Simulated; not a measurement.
# Charge state −1 of Ga_Mg in MgF2 (P4_2/mnm), part 2 of 2

Aim: the structure, spin and electronic states of Ga_Mg in MgF2 (P4_2/mnm) with charge −1. The model is a cell of 72 host atoms with 1 Mg taken out and 1 Ga put in.

Plane-wave PAW DFT, PBEsol; relaxation and single points of a defect supercell at fixed charge in a uniform background.

So far: The starting structure; Relaxation, PBEsol.

## (3) Single point on the relaxed structure

Level of this step: plane-wave PAW DFT, PBEsol; single point of a charged defect supercell on the structure relaxed with PBEsol; PAW set soft_1.

Defect states can disperse in a cell of this size, so the energy is taken again at a 2×2×2 shifted mesh, on the relaxed structure. This run also reports how far each state near the gap is spread.

The sampling is now a 2×2×2 shifted mesh.

The input, qm1.point/input.yaml:

```yaml
crystal:
  checkpoint: "../qm1.relax.run"
  host: checkpoint
total_charge: -1
basis:
  ecutwfc: 420
  xc_grid: 2
hamiltonian:
  xc: pbesol
  pseudopotentials: { kind: paw, paw: { folder: soft_1 }, xc_functional: pbe }
kpoints:
  mp_grid: { grid: [2, 2, 2], shift: [0.5, 0.5, 0.5] }
scf:
  occupations: { method: fermi_dirac, width: 0.01 }
  max_iter: 100
output:
  forces: true
  eigenvalues: true
  charged_corrections:
    epsilon: [2.03, 2.03, 2.06]
    static_epsilon: [5.73, 5.73, 4.84]
    defect_position: [0.5, 0.5, 0.666667]
  eigenstates: { localisation: true }
  populations: true
  band_densities: [{ bands: [v1, v1] }, { bands: [c1, c1] }]
  write_density: true
  write_potential: true
  volumetric_format: npy
checkpoint:
  read: "../qm1.relax.run"
  write: "../qm1.point.run"
  compress: false
  write_wavefunctions: false
  write_every: 100000
```

On the command line:

```bash
$ dft run input.yaml --threads 4 --pin off --max-ram 7536MiB --backend cpu --events-out ev --progress --plain --runs-dir out
```

Numbers of over 12 decimals in the logs are rounded to 6 here.

Log:

```text
[...]
crystal.checkpoint: the structure is that of <dir>, a `relax` run, at its step 6: its result, under pbesol at a charge of -1 e; 72 atoms read, 0 with a starting moment; crystal.structure_sha256 for this input is
[...]
Crystal: 72 atoms, lattice volume = 791.292 Å³
Basis set: ecut = 420 eV, 15483 PW (Γ), exchange–correlation on 128×128×128 points (8 copies of the dense FFT grid, shifted against one another)
Bands: 362, of which v1, the nominal top of the filled ones, is band 290 counted from 1 (289 counted from 0)
Symmetry: 1 space group operations
[...]
k-points: 4 of 8 (time reversal used)
[...]
Stability of the state it starts from, as read at its close in the unpolarized treatment: not read negative (Ritz values of 1 − χ₀K, real part plus size of imaginary part, from 1.1 to 1.2, by its mixing steps under no symmetry)
[...]
iter 1 solved again at ethr=3.56e-8 eV; its pass at ethr=3.10e-3 eV (dr2=2.06e-4 eV) is discarded
[...]
SCF iter   4: F=-86249.587133 eV  HF=-86249.587133 eV  |F-HF|=2.33e-10  |Δ(HF+E_count)|=   8.03e-8  Δρ=8.39e-7  dr2=5.70e-9  ethr=1.72e-11  ⟨swp⟩=7.5  Hψ=8204  notcnv=0
SCF 1 converged in 4 iterations: F = -86249.587133 eV  dr2 = 5.70e-9
[...]
SCF converged after 4 iterations
Free energy (F): -86249.587133 eV
[...]
Internal energy: -86249.587133 eV  (E = F + TS)
E sigma→0 (E₀):  -86249.587133 eV
Fermi energy:    8.218679 eV
[...]
--- Forces (eV/Å), atoms counted from 1 ---
  atom   1  Mg    -0.00518473    -0.00749284     0.00134201
  atom   2  Mg    -0.00196049     0.00170074     0.00455349
  [... 12 atoms left out ...]
  atom  15  F     -0.00008123    -0.00394338     0.00124767
  [... 12 atoms left out ...]
  atom  28  F     -0.00610336     0.00260988     0.00178239
  [... 5 atoms left out ...]
  atom  34  F     -0.00514308     0.00483113    -0.00333118
  [... 13 atoms left out ...]
  atom  48  F      0.00260285    -0.00730073    -0.00012942
  [... 4 atoms left out ...]
  atom  53  F      0.00084744     0.00030940    -0.00046588
  atom  54  F      0.00322152    -0.00650319    -0.00173638
  [... 1 atom left out ...]
  atom  56  Mg    -0.00005732     0.00158838     0.00746477
  [... 5 atoms left out ...]
  atom  62  Mg     0.00289811     0.00247966    -0.00328903
  [... 5 atoms left out ...]
  atom  68  Ga     0.00172969     0.00274038    -0.00433187
  [... 2 atoms left out ...]
  atom  71  F      0.00274778     0.00334760     0.00111410
  [... 1 atom left out ...]
  max |Σ_I F_I| component: 5.54e-6 eV/Å
[...]
F Makov-Payne    = n/a  (the rows are of the electrons' constant alone; dft place-levels tells what screens the charge)
[...]
--- Band table (eV) ---
[...]
[... further k-points left out ...]
--- Löwdin populations: 72 sites ---
  site symbol       q [e]
     0     Mg      8.3465
     1     Mg      8.3461
  [... 12 atoms left out ...]
    14      F      7.6924
  [... 12 atoms left out ...]
    27      F      7.7105
  [... 5 atoms left out ...]
    33      F      7.7106
  [... 13 atoms left out ...]
    47      F      7.7105
  [... 4 atoms left out ...]
    52      F      7.7724
    53      F      7.7105
  [... 1 atom left out ...]
    55     Mg      8.3493
  [... 5 atoms left out ...]
    61     Mg      8.3493
  [... 5 atoms left out ...]
    67     Ga     12.7037
  [... 2 atoms left out ...]
    70      F      7.6923
  [... 1 atom left out ...]
  spilling = 0.004221 (of n_electrons = 580.000000)
--- Band densities, each state counted as filled ---
  window                                       electrons  max residual (eV)  cut levels
  bands: [v1, v1]                               2.000000             3.0e-9           0
  bands: [c1, c1]                               2.000000             3.1e-4           0
```

The job ended after 95 s (4 threads of Arm Neoverse V1, shared host; peak memory 4.7 GiB).

Reading the cycles: dr2 is the Hartree energy of the density residual (eV), the measure of convergence; HF is the Harris–Foulkes estimate of the energy, which meets the free energy F at convergence.

Under PBEsol at a 2×2×2 shifted mesh the largest force component on this structure is 0.01 eV/Å.

States next to the filling edge at the first k-point, on the run's own zero (eigenstates.tsv). The participation number counts the atoms that a state is spread over, of 72; bands count from 0.

```
spin  band  energy (eV)  occupation  participation  largest share on  share
both   284        2.131        2.00           10.0               F34   0.15
both   285        2.162        2.00            9.2               F54   0.16
both   286        2.204        2.00           10.8               F48   0.15
both   287        2.243        2.00            9.4               F28   0.16
both   288        2.315        2.00           15.3               F28   0.12
both   289        6.536        2.00            3.8              Ga68   0.48
both   290        9.917        0.00           68.1               F11   0.02
both   291       10.675        0.00           24.3              Ga68   0.15
both   292       10.913        0.00           50.1              Ga68   0.06
both   293       11.355        0.00           47.9               F11   0.05
both   294       11.630        0.00           21.6              Ga68   0.18
```

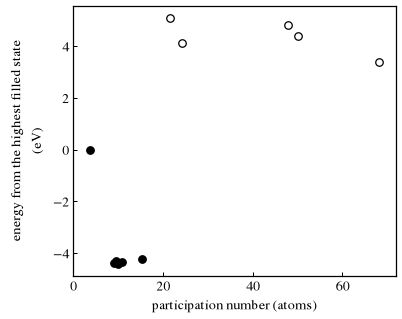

States next to the filling edge at the first k-point: energy against spread. Filled marks are occupied, open marks empty.

Under PBEsol at the first k-point of a 2×2×2 shifted mesh, the highest filled state is spread over 4 of 72 atoms, and the lowest empty one, 3.38 eV above it, is spread over 68 of 72 atoms.

Valence electrons by atom (Löwdin), nearest atoms first, with the excess over far atoms of the same element, which can also hold differences between inequivalent host sites (the log counts sites from 0):

```
atom  distance from the centre (Å)  electrons  excess
Ga68                          0.00     12.704       -
 F15                          2.22      7.692  -0.086
 F71                          2.23      7.692  -0.086
 F48                          2.35      7.710  -0.067
 F54                          2.35      7.711  -0.067
 F28                          2.36      7.711  -0.067
 F34                          2.36      7.711  -0.067
Mg56                          3.09      8.349   0.002
```

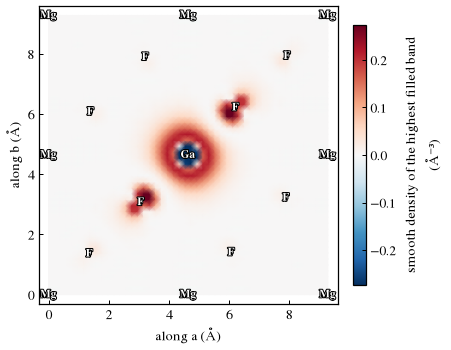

Smooth density of the highest filled band in the ab plane at fractional z = 0.667, through the centre, with atoms of Mg and F and Ga within 0.45 Å of it.

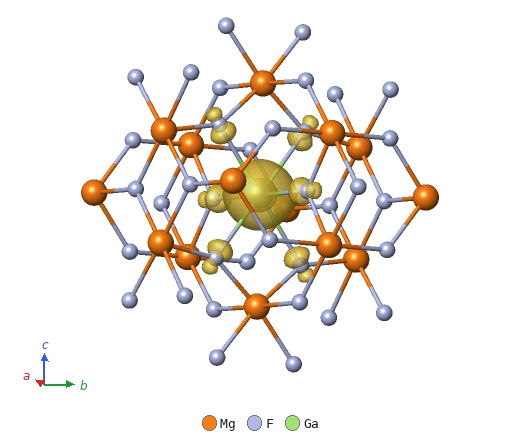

Surfaces of smooth density of the highest filled band = ±0.12 Å⁻³, which hold about 50 % of the integral of its size. The two colours are the two signs. Atoms within 5.5 Å of the centre are drawn.

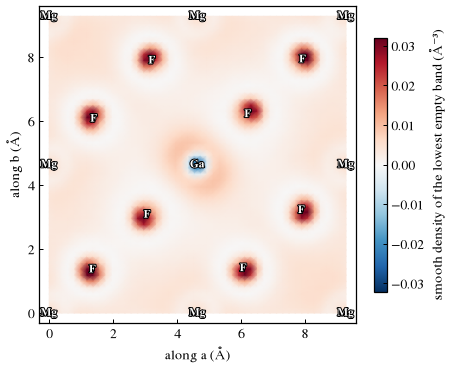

Smooth density of the lowest empty band in the ab plane at fractional z = 0.667, through the centre, with atoms of Mg and F and Ga within 0.45 Å of it.

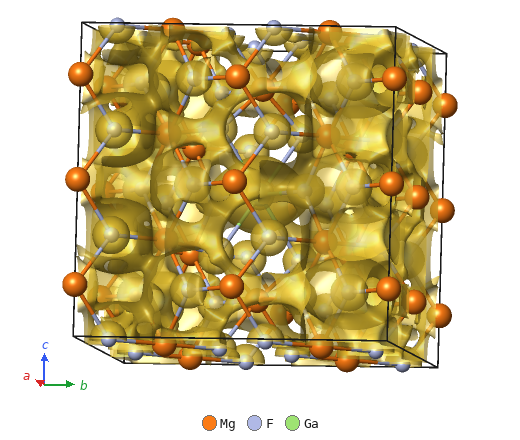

Surfaces of smooth density of the lowest empty band = ±0.0032 Å⁻³, which hold about 50 % of the integral of its size. The two colours are the two signs.

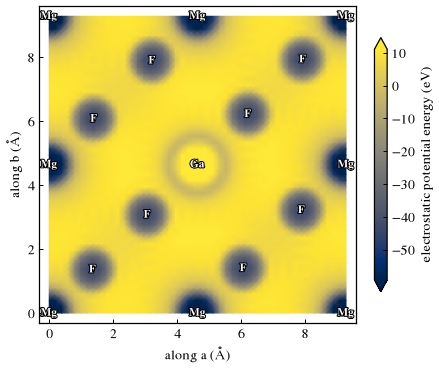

Electrostatic potential energy in the ab plane at fractional z = 0.667, through the centre, with atoms of Mg and F and Ga within 0.45 Å of it. With pseudopotentials it is smooth inside the atoms' cores, unlike the true potential.

From the caveats of place-levels on the PBEsol run of this state at a 2×2×2 shifted mesh, each cut to its opening words:

- charge −1: its alignment with the host at atomic sites is doubtful: the mean over the far sites moves by +0.0592 eV from their farther parts to their nearer, more than [...]

## (4) Summary of results

```
charge                                                                 : −1
total moment                                                           : none, the run has no spin polarisation
energy gained in the first finished relaxation of this state as set up : 3.26 eV, from the randomly displaced start
largest displacement from the ideal sites                              : 0.36 Å
neighbours of Ga68                                                     : F 2.22, F 2.23, F 2.36, F 2.36, F 2.36, F 2.36 Å
correction by place-levels, image charge and alignment (PBEsol)        : 0.34 eV
move of Ga68 off its site                                              : 0.00 Å
highest filled state at the first k-point                              : spread over 4 of 72 atoms
lowest empty state at the first k-point                                : 3.38 eV above it, spread over 68 of 72 atoms
```

In words: At charge −1 the cell relaxes by 3.26 eV from its start (a figure that depends in part on that start) in its first finished relaxation; after the last one (PBEsol) atoms stand up to 0.36 Å from the ideal sites; at the first k-point the highest filled state is spread over 4 of 72 atoms and the lowest empty one lies 3.38 eV above it. place-levels (PBEsol) holds charge −1 at 0 μB, and puts (0/−1) at 5.14 eV (no change of the lowest state) above the valence top, with a gap of 6.89 eV. The energy fell by 3.263 eV from the randomly displaced start; against the sites as typed, F34 ends farthest off, by 0.36 Å, once the mean shift is taken out. Against a neutral run at the same places, place-levels reads the difference in charge as narrow (1.19 Å where it is widest against the cell, wide from 1.59 Å); the carrier so read can be that of either run. Keep in mind: PBEsol makes the gap too small and tends to spread out bound carriers.

[Logs are printed without paths, hosts, clocks, repeated set-up lines and the standing remarks that a program may print on its own settings, such as how far it seeks lower states.]

[Hosts, paths, dates, database ids (printed as entryN), source tags and the programs' standing remarks are cut or masked in the printed files.]

[A defect's name tells the site on which it was built; relaxed atoms can leave that site.]

[For some hosts the program warned that the k-mesh of the response run may be too coarse for force constants and the static dielectric constant; such warnings are not shown here.]
